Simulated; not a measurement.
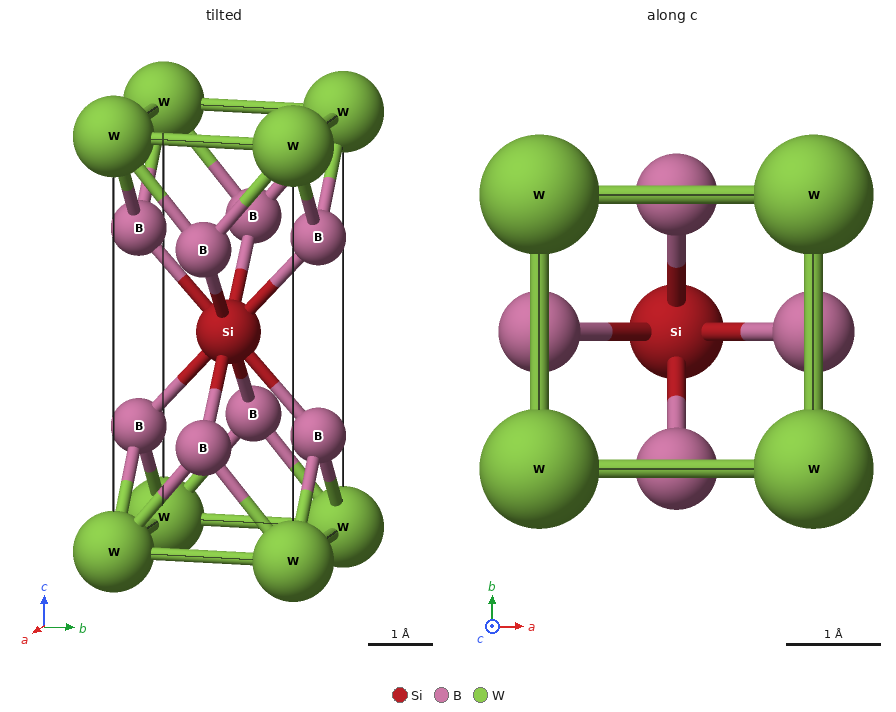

The image is a ball-and-stick drawing of a crystal, viewed slightly off an axis and along the c axis. One conventional unit cell is framed, with atoms on its boundary repeated. Cell: a = 2.93 Å, b = 2.93 Å, c = 6.64 Å, α = 90.00°, β = 90.00°, γ = 90.00°.

The structure comes from a structure type filled with these elements by a generator (whether the compound takes this form wasn't checked). Earlier steps of the study, as a rule a relaxation of our own, may have changed the cell and positions, so they can lie some per cent off the listed ones. A calculation with the program used it as input.

Question: Characterise what is shown.

Answer: Chemical formula SiB₄W. Space group P4/mmm (No. 123), lattice primitive tetragonal. The cell has 6 atoms, namely 1 Si, 4 B, 1 W. Neighbours within bonding distance: Si 8, B 4 and W 12.

Electronic-structure method: DFT PBE, scalar-relativistic, plane waves, PAW. Parameters: plane-wave cutoff 420 eV, Brillouin-zone sampling on a 12×12×6 mesh, Gaussian smearing of 0.1 eV, no spin polarisation.

Question: Predict the gap.

Answer: A metal: bands cross the Fermi level.

Question: State the Bader charges by element.

Answer: Si +1.39 e; B -0.58 e; W +0.94 e.

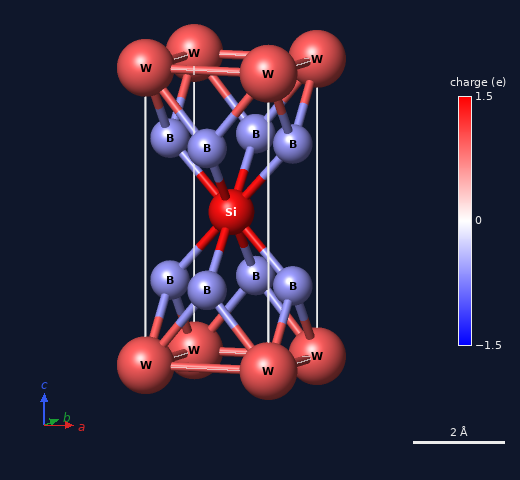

The atoms coloured by those charges. The run's cell of 6 atoms is drawn.

Question: Is the structure relaxed at this level of theory?

Answer: Yes. All forces vanish to within 0.01 eV/Å. The pressure is 0.0 GPa, close to zero.

Cost: the PBE single point behind this (6 atoms in its input) took 2.5 min on one thread of Intel Xeon at 2.5 GHz (Skylake/Cascade Lake), with a peak memory of 0.48 GiB. The command was `dft run input.yaml --threads 1 --pin off --max-ram 2560MiB --backend cpu --events-out ev --progress --plain --runs-dir out`. The host was shared with other jobs. The program was a development build.
